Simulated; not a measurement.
## NaH (Fm-3m): the cell at rest

Task: relax NaH (Fm-3m) tightly.

Program: an electronic-structure code. Level of theory: DFT PBE, scalar-relativistic, plane waves, PAW; PAW set soft_1. Results are calculated unless marked as measured.

### Step 1. The starting structure

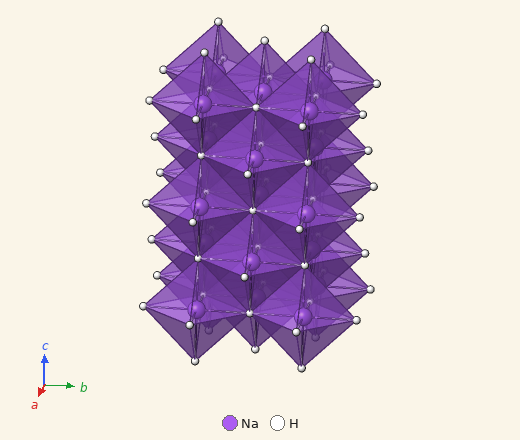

The starting structure, seen slightly off an axis (sodium purple, hydrogen white). 1×1×2 cells are drawn. This picture shows the conventional cell, with its axes. Some periodic images of atoms are drawn too.

Structure file:

```cif
data_structure
_symmetry_space_group_name_H-M 'Fm-3m'
_symmetry_Int_Tables_number 225
_cell_length_a 4.8800
_cell_length_b 4.8800
_cell_length_c 4.8800
_cell_angle_alpha 90.000
_cell_angle_beta 90.000
_cell_angle_gamma 90.000
_cell_volume 116.21
loop_
_atom_site_label
_atom_site_type_symbol
_atom_site_symmetry_multiplicity
_atom_site_Wyckoff_symbol
_atom_site_fract_x
_atom_site_fract_y
_atom_site_fract_z
_atom_site_occupancy
Na1 Na 4 a 0.00000 0.00000 0.00000 1
H1 H 4 b 0.50000 0.00000 0.00000 1
```

### Step 2. A coarse first look

First a cheap look: the gap decides the mesh and the occupations, the pressure tells how far the cell has to move.

The input, input.yaml:

```yaml
crystal:
  lattice:
    - [0.0, 2.44, 2.44]
    - [2.44, 0.0, 2.44]
    - [2.44, 2.44, 0.0]
  atoms:
    - { symbol: Na, position: [0.0, 0.0, 0.0] }
    - { symbol: H, position: [0.5, 0.5, 0.5] }
kpoints:
  mp_grid: { grid: [6, 6, 6] }
hamiltonian:
  xc: pbe
  pseudopotentials: { kind: paw, paw: { folder: soft_1 } }
scf:
  occupations: { method: gaussian, width: 0.1 }
output:
  forces: true
  stress: true
  eigenvalues: true
```

Command:

```sh
$ dft run input.yaml --threads 4 --pin off --max-ram 10240MiB --backend cpu --events-out ev --progress --plain --runs-dir out
```

Numbers of over 12 decimals in the logs are rounded to 6 here.

Output:

```text
Engine: dft, aarch64-unknown-linux-gnu
Pseudopotentials: kind: paw
Pseudopotential: Na, paw, valence charge 9, recommended cutoff 420 eV (normal), soft_1/Na.paw
Pseudopotential: H, paw, valence charge 1, recommended cutoff 420 eV (normal), soft_1/H.paw
Functional definition: PBE
  parameter kappa = 0.804
  parameter beta = 0.066725
  exchange = pbe_x(kappa = kappa, mu = beta*pi^2/3)
[...]
k-point 0: bands = ["-49.6789", "-21.5612", "-21.5612", "-21.5612", "-2.9307", "10.7646", "15.9751", "15.9751", "15.9751"]
  k-point 1: bands = ["-49.6774", "-21.5825", "-21.5638", "-21.5638", "-2.4716", "9.2747", "12.7416", "14.8656", "14.8656"]
  k-point 2: bands = ["-49.6745", "-21.6247", "-21.5689", "-21.5689", "-1.2445", "6.0929", "11.4752", "14.0564", "14.0565"]
  k-point 15: bands = ["-49.6712", "-21.6250", "-21.6016", "-21.5913", "0.5538", "5.7822", "7.6323", "9.1339", "15.3333"]
[key lines of the parts left out:]
SCF converged after 6 iterations
Free energy (F): -1502.679843 eV
Fermi energy:    2.434057 eV
P = ⅓ Tr σ = -0.6512 GPa (-6.512 kbar)
```

Wall time 1.1 s (4 threads of Arm Neoverse V1, shared host); peak memory 0.3 GiB.

A gap read on the k-mesh alone can miss the band edges.

This step gave:

```yaml
pressure: -0.6512 GPa
gap_on_the_k_mesh: 3.758 eV
volume_per_atom: 14.53 Å³
direct_gap_on_mesh: 4.557 eV
```

The coarse mesh shows a gap of 3.76 eV and a pressure of -0.7 GPa.

### Step 3. Relaxation

The cell and atoms are relaxed, since residual forces and stress would shift the frequencies.

input.yaml, the sections that differ from step 2:

```yaml
kpoints:
  mp_grid: { grid: [8, 8, 8] }
scf:
  occupations: { method: gaussian, width: 0.02 }
output:
  forces: true
  stress: true
  eigenvalues: true
  write_density: true
  write_potential: true
  elf: true
  volumetric_format: npy
relax:
  adjacent_minimum: "off"
  f_tol: 0.005
  max_steps: 80
  cell: { stress_tol: 0.05 }
# crystal, hamiltonian: as in step 2
```

Output:

```text
[...]
Crystal: 2 atoms, lattice volume = 29.054 Å³
Basis set: ecut = 420 eV, 537 PW (Γ), exchange–correlation on 48×48×48 points (8 copies of the dense FFT grid, shifted against one another)
Bands: 9, of which v1, the nominal top of the filled ones, is band 5 counted from 1 (4 counted from 0)
Symmetry: 48 space group operations
[...]
k-points: 29 of 512
[...]
SCF iter   1: F=—  HF=-1502.965180 eV  |F-HF|=—  |Δ(HF+E_count)|=         —  Δρ=5.11e-2  dr2=8.86e-1  ethr=3.10e-3  ⟨swp⟩=6.0  Hψ=1753  notcnv=0
[...]
SCF iter   6: F=-1502.679790 eV  HF=-1502.679790 eV  |F-HF|=3.47e-9  |Δ(HF+E_count)|=   6.94e-7  Δρ=5.23e-6  dr2=2.90e-9  ethr=1.00e-9  ⟨swp⟩=10.3  Hψ=1835  notcnv=0
SCF 1 converged in 6 iterations: F = -1502.679790 eV  dr2 = 2.90e-9
[...]
relax step   1: F+E_penalty+E_count = -1502.67979028 eV  Δ(F+E_penalty+E_count) = +0.000e0 eV  max|allowed force component| = 5.793e-31 eV/Å  Δτ_max = 0.0000 Å  P = -0.652 GPa  Ω = 29.054 Å³  (6 SCF iters, dr2 threshold 1.00e-7 eV, accepted)
Crystal: 2 atoms, lattice volume = 28.344 Å³
[...]
iter 1 solved again at ethr=6.58e-6 eV; its pass at ethr=3.10e-3 eV (dr2=6.58e-4 eV) is discarded
[...]
SCF iter   4: F=-1502.681728 eV  HF=-1502.681728 eV  |F-HF|=1.40e-7  |Δ(HF+E_count)|=   7.43e-7  Δρ=2.46e-5  dr2=8.58e-8  ethr=2.00e-9  ⟨swp⟩=10.1  Hψ=1803  notcnv=0
SCF 2 converged in 4 iterations: F = -1502.681728 eV  dr2 = 8.58e-8
relax step   2: F+E_penalty+E_count = -1502.68172818 eV  Δ(F+E_penalty+E_count) = -1.938e-3 eV  max|allowed force component| = 5.752e-32 eV/Å  Δτ_max = 0.0000 Å  P = -0.108 GPa  Ω = 28.344 Å³  energy of the carried Pulay correction = +2.318e-4 eV  (4 SCF iters, dr2 threshold 2.00e-7 eV, accepted)
Crystal: 2 atoms, lattice volume = 28.208 Å³
[...]
SCF iter   4: F=-1502.681818 eV  HF=-1502.681818 eV  |F-HF|=4.16e-9  |Δ(HF+E_count)|=   6.80e-8  Δρ=4.27e-6  dr2=2.69e-9  ethr=2.91e-10  ⟨swp⟩=8.4  Hψ=1509  notcnv=0
SCF 3 converged in 4 iterations: F = -1502.681818 eV  dr2 = 2.69e-9
relax step   3: F+E_penalty+E_count = -1502.68181786 eV  Δ(F+E_penalty+E_count) = -8.968e-5 eV  max|allowed force component| = 2.301e-31 eV/Å  Δτ_max = 0.0000 Å  P = +0.004 GPa  Ω = 28.208 Å³  energy of the carried Pulay correction = +2.770e-4 eV  (4 SCF iters, dr2 threshold 2.91e-8 eV, accepted)
[...]
SCF iter   4: F=-1502.681582 eV  HF=-1502.681582 eV  |F-HF|=4.52e-11  |Δ(HF+E_count)|=   8.65e-9  Δρ=2.78e-7  dr2=5.49e-12  ethr=1.00e-12  ⟨swp⟩=4.7  Hψ=1192  notcnv=0
SCF 4 converged in 4 iterations: F = -1502.681582 eV  dr2 = 5.49e-12
relax step   4: F+E_penalty+E_count = -1502.68158180 eV  Δ(F+E_penalty+E_count) = +2.361e-4 eV  max|allowed force component| = 2.404e-31 eV/Å  Δτ_max = 0.0000 Å  P = -0.002 GPa  Ω = 28.208 Å³  stress off target by 2.28e-3 GPa  SCF on the basis re-selected at this cell (its energy is not comparable with the rows above)  (4 SCF iters)
basis re-selected at this cell: Δ(F+E_penalty+E_count) = +2.361e-4 eV, ΔP = -0.007 GPa vs the last step (what re-selecting the basis moved, of the pressure what is left beyond the Pulay correction that the steps carried, after the strain that the cell walked since its last selection, with what the two solves' SCF thresholds leave and, on support functions, any second-order correction that the steps lacked; it is no m [...]
SCF converged after 4 iterations
Free energy (F): -1502.681582 eV
[...]
Internal energy: -1502.681582 eV  (E = F + TS)
E sigma→0 (E₀):  -1502.681582 eV
Fermi energy:    2.625071 eV
[...]
--- Stress (GPa, compression-positive) ---
       -0.002277       0.000000       0.000000
        0.000000      -0.002277      -0.000000
        0.000000       0.000000      -0.002277
  P = ⅓ Tr σ = -0.0023 GPa (-0.023 kbar)
--- Band table (eV; the first three rows and the last of 29) ---
[...]
--- Relaxed structure (3 steps of the walk, 3 accepted, 1 SCFs on fresh bases) ---
  F+E_penalty+E_count = -1502.68158180 eV   max|allowed force component| = 2.404e-31 eV/Å   (the final SCF, on the basis selected at the relaxed cell)
  cell:  # Å, volume = 28.2078 Å³
    - [0, 2.416090, 2.416090]
    - [2.416090, 0, 2.416090]
    - [2.416090, 2.416090, 0]
  atoms:
    - { symbol: Na, position: [0, 0, 0] }
    - { symbol: H, position: [0.5, 0.5, 0.5] }
```

Run time: 1.1 s. Hardware: 4 threads; peak memory 0.34 GiB; 3.1 s of CPU time.

Step by step:

```csv
step,energy less that of the first step (eV),largest force component (eV/Å),pressure (GPa),volume (Å³)
1,0.0000,0.0000,-0.65,29.05
2,-0.0019,0.0000,-0.11,28.34
3,-0.0020,0.0000,0.00,28.21
4*,-0.0018,0.0000,0.00,28.21
```

Relaxation steps marked * repeat the geometry before them on a plane-wave basis chosen anew for their cell, so energy and pressure can jump there.

Forces are held to the 48 operations that the run works with; a distortion that breaks them can't arise in this run.

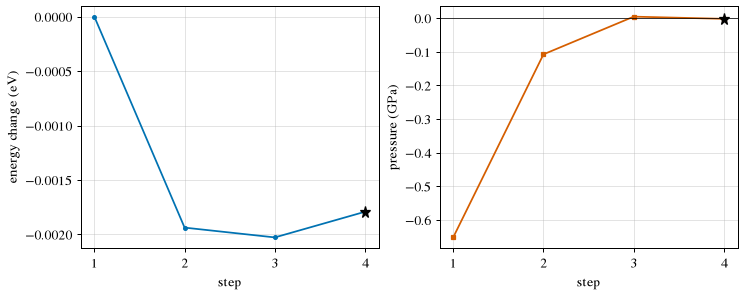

Energy and pressure along the relaxation. Stars mark steps on a basis chosen anew.

```csv
"conventional cell, symmetrised",before,after,change
a (Å),4.880,4.832,-1.0 %
b (Å),4.880,4.832,-1.0 %
c (Å),4.880,4.832,-1.0 %
volume (Å³/atom),14.53,14.10,-2.9 %
```

The relaxed structure:

```xyz
2
Lattice="0.0000 2.4161 2.4161 2.4161 0.0000 2.4161 2.4161 2.4161 0.0000" Properties=species:S:1:pos:R:3 pbc="T T T"
Na    0.0000    0.0000    0.0000
H     2.4161    2.4161    2.4161
```

This step gave:

| Property | Result |
| --- | --- |
| pressure | -0.002277 GPa |
| gap on the k-mesh | 3.763 eV |
| volume per atom | 14.10 Å³ |
| direct gap on mesh | 4.622 eV |

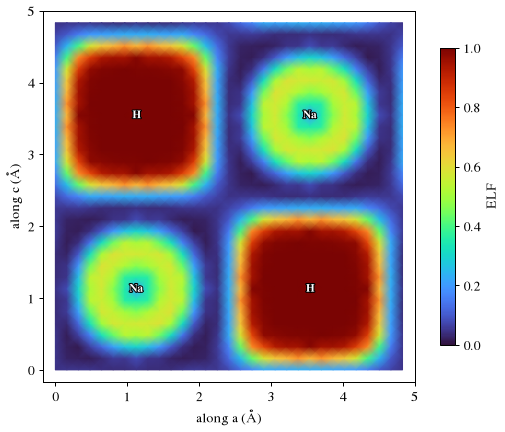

ELF in the ac plane of the conventional cell at fractional y = 0.000, with atoms of Na and H within 0.2 Å of it. It is the smooth field of the valence electrons, not physical close to the nuclei. The map starts off the cell's origin, so that atoms lie inside it.

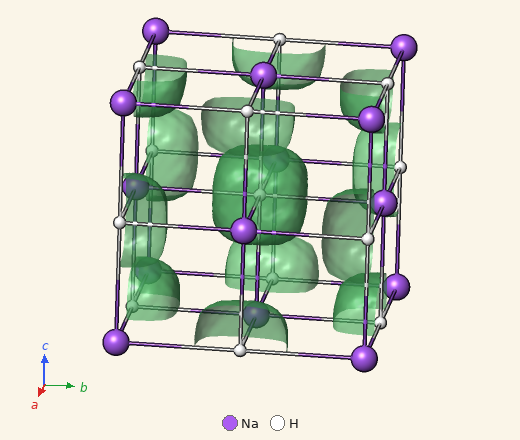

Surface of ELF = 0.85.

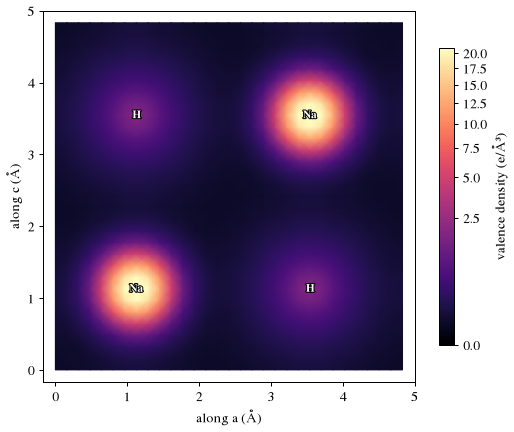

Valence density in the ac plane of the conventional cell at fractional y = 0.000, with atoms of Na and H within 0.2 Å of it. It is the smooth field of the valence electrons, not physical close to the nuclei. The map starts off the cell's origin, so that atoms lie inside it. The colour scale is stretched toward low values.

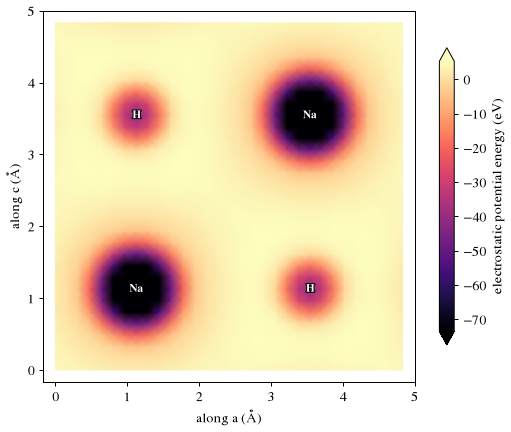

Electrostatic potential energy in the ac plane of the conventional cell at fractional y = 0.000, with atoms of Na and H within 0.2 Å of it. With pseudopotentials it is smooth inside the atoms' cores, unlike the true potential. The map starts off the cell's origin, so that atoms lie inside it.

In this step the volume went from 14.53 to 14.10 Å³/atom.

### Step 4. Relaxing to small forces for the phonons

Phonons need a cell at rest on their own settings, so the relaxation is repeated with tight tolerances on forces and stress on the k mesh and occupations of the first response run.

input.yaml, the sections that differ from step 3:

```yaml
crystal:
  lattice:
    - [0.0, 2.4160895472, 2.4160895472]
    - [2.4160895472, 0.0, 2.4160895472]
    - [2.4160895472, 2.4160895472, 0.0]
  atoms:
    - { symbol: Na, position: [0.0, 0.0, 0.0] }
    - { symbol: H, position: [0.5, 0.5, 0.5] }
scf:
  occupations: { method: fixed }
output:
  forces: true
  stress: true
  eigenvalues: true
relax:
  adjacent_minimum: "off"
  f_tol: 0.001
  max_steps: 60
  cell: { stress_tol: 0.01 }
# kpoints, hamiltonian: as in step 3
```

Output:

```text
[...]
Crystal: 2 atoms, lattice volume = 28.208 Å³
Basis set: ecut = 420 eV, 537 PW (Γ), exchange–correlation on 48×48×48 points (8 copies of the dense FFT grid, shifted against one another)
Bands: 9, of which v1, the nominal top of the filled ones, is band 5 counted from 1 (4 counted from 0)
[... 1 set-up line as in the run before ...]
[...]
k-points: 29 of 512
[...]
P = ⅓ Tr σ = -0.0023 GPa (-0.023 kbar)
--- Band table (eV; the first three rows and the last of 29) ---
[...]
--- Relaxed structure (1 steps of the walk, 1 accepted, 1 SCFs on fresh bases) ---
[...]
cell:  # Å, volume = 28.2078 Å³
    - [0.0, 2.4160895472, 2.4160895472]
    - [2.4160895472, 0.0, 2.4160895472]
    - [2.4160895472, 2.4160895472, 0.0]
  atoms:
    - { symbol: Na, position: [0.0, 0.0, 0.0] }
    - { symbol: H, position: [0.5, 0.5, 0.5] }
[key lines of the parts left out:]
SCF converged after 5 iterations
Free energy (F): -1502.681582 eV
Fermi energy:    0.743650 eV
```

Wall time 0.57 s (4 threads); peak memory 0.33 GiB.

Little changed from the start: no atom moved by 0.005 Å and no cell edge by 0.1 %.

This step gave:

* pressure: -0.002279 GPa

The forces vanish by symmetry and the pressure is -0.002 GPa, within the tolerances set. The cell now holds 14.10 Å³/atom.

### Step 5. Summary of results

```
space group after relaxation (within 0.01 Å) : Fm-3m
lattice constant a                           : 4.832 Å
lattice constant b                           : 4.832 Å
lattice constant c                           : 4.832 Å
volume per atom                              : 14.1 Å³
gap on the k-mesh                            : 3.76 eV
```

In words: The forces vanish by symmetry and the pressure is -0.002 GPa, within the tolerances set. The cell now holds 14.10 Å³/atom. The relaxation keeps the symmetry of its start, so it says nothing on stability against lower symmetry.

[Logs are printed without paths, hosts, clocks, repeated set-up lines and the standing remarks that a program may print on its own settings, such as how far it seeks lower states.]

[Hosts, paths, dates, database ids (printed as entryN), source tags and the programs' standing remarks are cut or masked in the printed files.]
